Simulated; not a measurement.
# Single-point calculation of Rb₂GaHgF₆

System: Rb₂GaHgF₆ (Fm-3m, 10 atoms in the cell).
Method: DFT PBEsol, scalar-relativistic, plane waves, PAW, no spin polarisation.

The structure derives from a Materials Project entry. Figures and captions count atoms from 1; the log counts them from 0 in places.

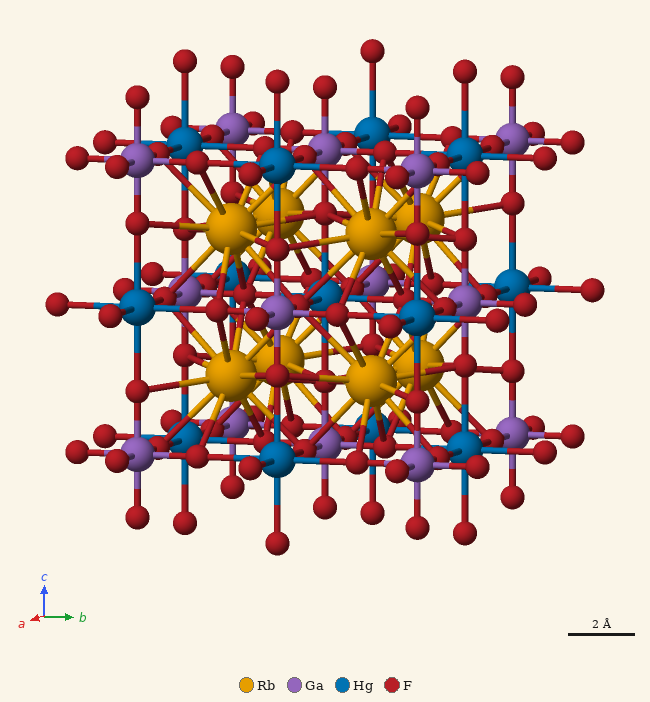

*The input geometry (ball-and-stick view of the cell 4 times as large as that of the calculation, set on its symmetry axes, seen slightly off an axis; bonded neighbours outside the cell are drawn too). An atom can appear more than once, as a periodic image.*

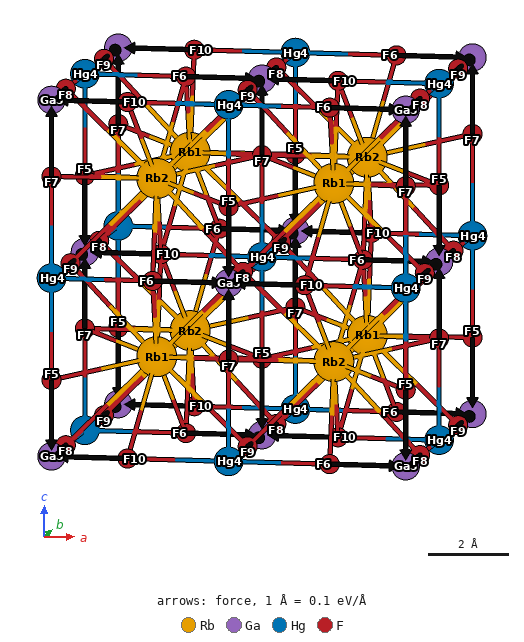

*Forces on the atoms as black arrows (ball-and-stick view of the cell 4 times as large as that of the calculation, set on its symmetry axes, seen slightly off an axis; atoms are numbered from 1 in the order of the input).*

The largest act on all 6 F atoms (0.18 eV/Å). The geometry is not a stationary point of this energy.

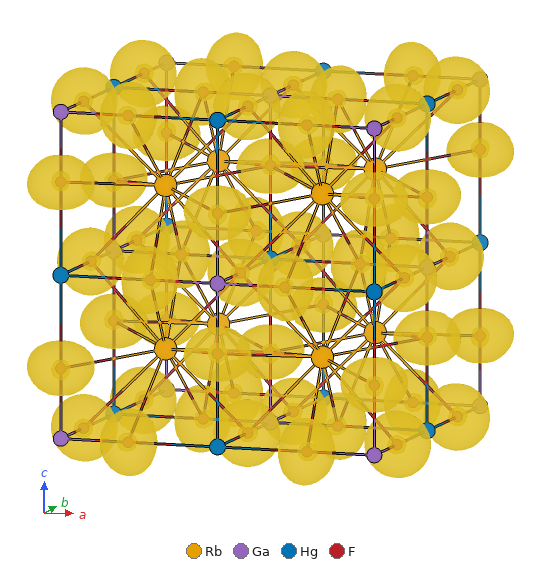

*Isosurface of the electron localisation function at 0.65 (yellow), seen slightly off an axis. Core shells and regions of very low density are left out. Sticks mark near contacts. The outline is the cell set on symmetry axes.*

Values along the shortest contacts: Ga–F (1.94 Å): the ELF is about 0.25 at the midpoint (a polar contact without a shared pair, in a metal). The fields are those of the smooth PAW valence density.

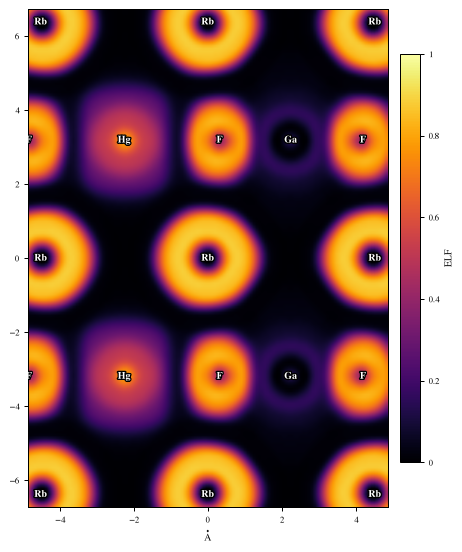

*Electron localisation function on the (110) plane of the conventional cell.*

Ga–F (1.94 Å): the ELF is about 0.25 at the midpoint; a polar contact without a shared pair, in a metal. Rb–F (3.21 Å): the ELF is about 0 at the midpoint; a polar contact without a shared pair, in a metal. The strong features right at Rb and Hg lie inside the PAW spheres (semicore, d or f shells) and say nothing about bonding.

The input and output of the run follow.

Input file:
```yaml
crystal:
  lattice:
    - [0.0, 4.511203, 4.511203]
    - [4.511203, 0.0, 4.511203]
    - [4.511203, 4.511203, 0.0]
  atoms:
    - { symbol: Rb, position: [0.25, 0.25, 0.25] }
    - { symbol: Rb, position: [0.75, 0.75, 0.75] }
    - { symbol: Ga, position: [0.0, 0.0, 0.0] }
    - { symbol: Hg, position: [0.5, 0.5, 0.5] }
    - { symbol: F, position: [0.214601, 0.214601, 0.785399] }
    - { symbol: F, position: [0.214601, 0.785399, 0.785399] }
    - { symbol: F, position: [0.785399, 0.785399, 0.214601] }
    - { symbol: F, position: [0.214601, 0.785399, 0.214601] }
    - { symbol: F, position: [0.785399, 0.214601, 0.785399] }
    - { symbol: F, position: [0.785399, 0.214601, 0.214601] }
basis:
  ecutwfc: 420
  fft_grid_basis: typed
kpoints:
  mp_grid: { grid: [6, 6, 6] }
hamiltonian:
  xc: pbesol
  pseudopotentials: { kind: paw }
scf:
  occupations: { method: gaussian, width: 0.05 }
output:
  forces: true
  stress: true
  eigenvalues: true
  bader: true
  write_density: true
  volumetric_format: npy
  elf: true
```

Command:
```bash
dft run input.yaml --threads 2 --pin off --max-ram 4096MiB --backend cpu --events-out ev --progress --plain --runs-dir out
```

What the program printed:
```
Engine: dft, aarch64-unknown-linux-gnu
Pseudopotentials: kind: paw
Pseudopotential: Rb, paw, valence charge 9, recommended cutoff 420 eV (normal), Rb.paw
Pseudopotential: Ga, paw, valence charge 13, recommended cutoff 420 eV (normal), Ga.paw
Pseudopotential: Hg, paw, valence charge 20, recommended cutoff 420 eV (normal), Hg.paw
Pseudopotential: F, paw, valence charge 7, recommended cutoff 420 eV (normal), F.paw
Functional definition: PBEsol
  exchange = pbesol_x
  correlation = pbesol_c
Crystal: 10 atoms, lattice volume = 183.615 Å³
Basis set: ecut = 420 eV, 3647 PW (Γ), exchange–correlation on 90×90×90 points (8 copies of the dense FFT grid, shifted against one another)
Bands: 57, of which v1, the nominal top of the filled ones, is band 47 counted from 1 (46 counted from 0)
Symmetry: 48 space group operations
Space group: Fm-3m (ITA 225), of the structure as read, at distance tolerance 5.7e-5 Å
k-points: 16 of 216
Non-local potential: Rb, projectors of the file, l = 0: 3, l = 1: 2, l = 2: 2
Non-local potential: Ga, projectors of the file, l = 0: 2, l = 1: 2, l = 2: 3, l = 3: 1
Non-local potential: Hg, projectors of the file, l = 0: 3, l = 1: 2, l = 2: 2, l = 3: 1
Non-local potential: F, projectors of the file, l = 0: 2, l = 1: 2, l = 2: 1
PAW form: soft (Blöchl's): semilocal exchange-correlation on the pseudo side does not see the compensation charge
PAW frozen core: Rb, regenerated for the run's functional, and the local potential with it (the file was generated under x = pbe(κ = 0.804, μ = 0.2195149727645171), c = pbe(β = 0.06672455060314922))
PAW frozen core: Ga, regenerated for the run's functional, and the local potential with it (the file was generated under x = pbe(κ = 0.804, μ = 0.2195149727645171), c = pbe(β = 0.06672455060314922))
PAW frozen core: Hg, regenerated for the run's functional, and the local potential with it (the file was generated under x = pbe(κ = 0.804, μ = 0.2195149727645171), c = pbe(β = 0.06672455060314922))
PAW frozen core: F, regenerated for the run's functional, and the local potential with it (the file was generated under x = pbe(κ = 0.804, μ = 0.2195149727645171), c = pbe(β = 0.06672455060314922))
PAW one-centre angular grid: Rb, 110 points (default); XC on 64 Gauss nodes
PAW one-centre angular grid: Ga, 590 points (default); XC on 64 Gauss nodes
PAW one-centre angular grid: Hg, 590 points (default); XC on 64 Gauss nodes
PAW one-centre angular grid: F, 110 points (default); XC on 64 Gauss nodes
Initial density: superposition of atomic densities (neutral atoms: chi_scale 0, normalization atom), corrected by the library's trained network
Initial wavefunctions: pseudopotential atomic-orbital guess
Functional: x = pbesol(κ = 0.804, μ = 0.12345679012345678), c = pbesol(β = 0.046)
SCF iter   1: F=—  HF=-28654.624364 eV  |F-HF|=—  |Δ(HF+E_count)|=         —  Δρ=1.36e-2  dr2=2.29e-1  ethr=1.77e-3  ⟨swp⟩=7.4  Hψ=3679  notcnv=0  defer=17
preconditioner: auto → LDOS  [insulator: Δε(μ)=0.081 eV  Ē_g=16.081 eV  σ=0.050 eV  W_gap=0.64  n_scr=58 (ndim 8)  ℏωp=25.3 eV  f_vac=0.112  D(μ)=4.84/eV (n_scr^D=26)  ε∞_Penn≈3.5  β→1.0]
SCF iter   2: F=—  HF=-28654.577383 eV  |F-HF|=—  |Δ(HF+E_count)|=   4.70e-2  Δρ=8.19e-3  dr2=6.71e-2  ethr=2.46e-4  ⟨swp⟩=2.9  Hψ=1835  notcnv=0  defer=70
SCF iter   3: F=—  HF=-28654.568488 eV  |F-HF|=—  |Δ(HF+E_count)|=   8.90e-3  Δρ=3.57e-3  dr2=2.59e-2  ethr=7.22e-5  ⟨swp⟩=2.2  Hψ=1577  notcnv=0  defer=70
SCF iter   4: F=—  HF=-28654.565819 eV  |F-HF|=—  |Δ(HF+E_count)|=   2.67e-3  Δρ=2.54e-3  dr2=1.45e-2  ethr=2.79e-5  ⟨swp⟩=2.0  Hψ=922  notcnv=0  defer=70
SCF iter   5: F=—  HF=-28654.562447 eV  |F-HF|=—  |Δ(HF+E_count)|=   3.37e-3  Δρ=1.02e-3  dr2=3.70e-3  ethr=1.56e-5  ⟨swp⟩=2.0  Hψ=1404  notcnv=0  defer=70
SCF iter   6: F=—  HF=-28654.561152 eV  |F-HF|=—  |Δ(HF+E_count)|=   1.29e-3  Δρ=4.04e-4  dr2=2.71e-4  ethr=3.98e-6  ⟨swp⟩=2.0  Hψ=1588  notcnv=0  defer=70
SCF iter   7: F=—  HF=-28654.561160 eV  |F-HF|=—  |Δ(HF+E_count)|=   7.51e-6  Δρ=1.27e-4  dr2=2.59e-5  ethr=2.91e-7  ⟨swp⟩=2.0  Hψ=1596  notcnv=0  defer=70
SCF iter   8: F=—  HF=-28654.561315 eV  |F-HF|=—  |Δ(HF+E_count)|=   1.55e-4  Δρ=2.16e-5  dr2=7.91e-7  ethr=2.79e-8  ⟨swp⟩=2.0  Hψ=1210  notcnv=0  defer=70
SCF iter   9: F=-28654.561316 eV  HF=-28654.561316 eV  |F-HF|=7.56e-9  |Δ(HF+E_count)|=   1.33e-6  Δρ=4.17e-6  dr2=3.17e-8  ethr=1.08e-10  ⟨swp⟩=9.9  Hψ=4830  notcnv=0
SCF 1 converged in 9 iterations: F = -28654.561316 eV  dr2 = 3.17e-8
  greatest PAW one-centre occupation: 1.000 electrons in one spin orbital (limit 2), on the Hg atom at site 3 (counted from 0), in its partial waves of l = 0
SCF converged after 9 iterations
Free energy (F): -28654.561316 eV
Harris-Foulkes:  -28654.561316 eV  (|F-HF|=7.56e-9)
Internal energy: -28654.555161 eV  (E = F + TS)
E sigma→0 (E₀):  -28654.558239 eV
Entropy (-TS):   -0.006155 eV (-0.616 meV/atom)
Fermi energy:    4.980323 eV
--- Per-component energies (eV) ---
  E_band       = -965.380416
  E_kinetic    = 2336.516544
  E_local      = -10918.254484  (includes V_loc(G=0)·N_el)
  E_nonlocal   = 1306.249469
  E_hartree    = 4425.825633
  E_xc         = -1012.646238
  E_vxc        = -1194.387439  (∫ρ·V_xc dr)
  E_paw        = -18062.613330  (= ΣΔE_a)
  E_vpaw       = -1347.152945  (= ΣTr[D̂ρ^β])
  E_aug_tail   = 0.012913  (compensation charges beyond the density's cutoff)
  E_ewald      = -6731.339294
  E_core_change = 1.693626  (= ΣΔE_core)
  E_smearing   = -0.006155  (= −TS)
  E_closure    = 0.000000  (closes the sum)
  Σ components = -28654.561316   (vs F -28654.561316, Δ=0.00e0)
--- Forces (eV/Å), atoms counted from 1 ---
  atom   1  Rb    -0.00000000    -0.00000000     0.00000000
  atom   2  Rb    -0.00000000    -0.00000000    -0.00000000
  atom   3  Ga     0.00000000     0.00000000     0.00000000
  atom   4  Hg     0.00000000    -0.00000000    -0.00000000
  atom   5  F     -0.00000000     0.00000000    -0.17992519
  atom   6  F      0.17992519    -0.00000000     0.00000000
  atom   7  F      0.00000000    -0.00000000     0.17992519
  atom   8  F     -0.00000000    -0.17992519     0.00000000
  atom   9  F      0.00000000     0.17992519     0.00000000
  atom  10  F     -0.17992519     0.00000000    -0.00000000
  max |Σ_I F_I| component: 3.07e-19 eV/Å
--- Stress (GPa, compression-positive) ---
       -2.959332      -0.000000       0.000000
       -0.000000      -2.959332       0.000000
        0.000000       0.000000      -2.959332
  P = ⅓ Tr σ = -2.9593 GPa (-29.593 kbar)
--- Band table (eV; the first three rows and the last of 16) ---
  k-point 0: bands = ["-108.4465", "-56.8809", "-56.8809", "-56.8809", "-20.6858", "-20.6535", "-17.9054", "-17.4210", "-17.4210", "-17.4210", "-17.3446", "-17.3446", "-8.8698", "-8.8698", "-8.8698", "-8.8240", "-8.8240", "-4.9027", "-4.9027", "-4.9027", "-4.7603", "-4.7603", "-4.7603", "-2.8389", "-0.8102", "-0.8102", "-0.5252", "-0.5252", "-0.5252", "-0.4839", "-0.4839", "-0.4839", "1.0127", "1.0127", "1.0127", "1.4964", "1.4964", "1.4964", "1.5495", "1.5495", "1.5495", "1.9922", "1.9922", "1.9922", "2.1296", "2.1296", "3.7322", "10.0447", "10.0447", "10.0447", "10.0646", "11.3080", "11.3080", "11.3846", "13.7247", "13.7247", "13.7247"]
  k-point 1: bands = ["-108.4465", "-56.8809", "-56.8809", "-56.8809", "-20.6828", "-20.6549", "-17.9029", "-17.4282", "-17.4202", "-17.4202", "-17.3455", "-17.3455", "-8.8696", "-8.8696", "-8.8694", "-8.8238", "-8.8238", "-4.8876", "-4.8876", "-4.8733", "-4.7637", "-4.7637", "-4.7525", "-2.7575", "-1.0347", "-1.0347", "-0.6823", "-0.4822", "-0.4822", "-0.4678", "-0.1958", "-0.1958", "0.9436", "0.9720", "0.9720", "1.3993", "1.5014", "1.5014", "1.5113", "1.5303", "1.5303", "1.9549", "1.9549", "1.9758", "2.0334", "2.0334", "4.0486", "9.2546", "10.2093", "10.2093", "11.0613", "11.3974", "11.4653", "11.4653", "13.3166", "13.5900", "13.5900"]
  k-point 2: bands = ["-108.4465", "-56.8809", "-56.8809", "-56.8809", "-20.6752", "-20.6592", "-17.8978", "-17.4431", "-17.4187", "-17.4187", "-17.3476", "-17.3476", "-8.8693", "-8.8693", "-8.8685", "-8.8236", "-8.8236", "-4.8501", "-4.8501", "-4.8086", "-4.7777", "-4.7777", "-4.7402", "-2.5629", "-1.2384", "-1.2384", "-0.9852", "-0.4798", "-0.4731", "-0.4731", "0.2948", "0.2948", "0.7639", "0.8926", "0.8926", "1.2299", "1.3656", "1.3656", "1.5129", "1.5129", "1.5448", "1.8324", "1.8324", "1.9310", "1.9310", "1.9392", "4.6258", "8.6928", "10.5583", "10.5583", "11.4548", "11.7999", "11.9133", "11.9133", "13.3084", "13.3084", "13.3457"]
  k-point 15: bands = ["-108.4465", "-56.8809", "-56.8809", "-56.8809", "-20.6677", "-20.6627", "-17.8980", "-17.4340", "-17.4229", "-17.4194", "-17.3657", "-17.3451", "-8.8685", "-8.8684", "-8.8683", "-8.8323", "-8.8237", "-4.8496", "-4.8231", "-4.8202", "-4.7540", "-4.7112", "-4.6928", "-2.6435", "-1.1899", "-0.5962", "-0.5449", "-0.4565", "-0.4230", "-0.3668", "-0.3609", "-0.2437", "0.7756", "0.7819", "0.8692", "0.9005", "1.2272", "1.3521", "1.3738", "1.4501", "1.4936", "1.5530", "1.9322", "1.9478", "1.9488", "1.9498", "5.2570", "9.5366", "9.8251", "10.3598", "11.1701", "12.1099", "12.1256", "13.2807", "13.3550", "13.4412", "13.4925"]
--- Bader charges: 10 sites ---
  site symbol  charge [e]  shift [e]
     0     Rb      0.9018     0.0000
     1     Rb      0.9018     0.0000
     2     Ga      2.0372     0.0117
     3     Hg      0.7257     0.0000
     4      F     -0.7611     0.0019
     5      F     -0.7611     0.0019
     6      F     -0.7611     0.0019
     7      F     -0.7611     0.0019
     8      F     -0.7611     0.0019
     9      F     -0.7611     0.0019
  estimated error of the sums over rays = 3.5e-4 e
```

Results in brief:

| quantity | value |
| --- | --- |
| outcome | converged |
| space group (tolerance 0.01 Å) | Fm-3m (225) |
| electrons treated | 93 |
| free energy | −28654.5613 eV |
| Fermi energy | 4.980 eV |
| gap on the k-point mesh | none (metallic) |
| pressure | −2.96 GPa |
| largest force (length of the vector) | 0.180 eV/Å |
| hardware | 2 threads of Arm Neoverse N1, 98 GiB of memory available, shared host |
| wall time | 54 s (CPU time 1.8 min) |
| peak memory | 0.56 GiB |

Notes:

Spin–orbit coupling is left out, which matters for Hg. The cell holds an odd number of electrons but the run has no spin polarisation, so a band is left half filled.
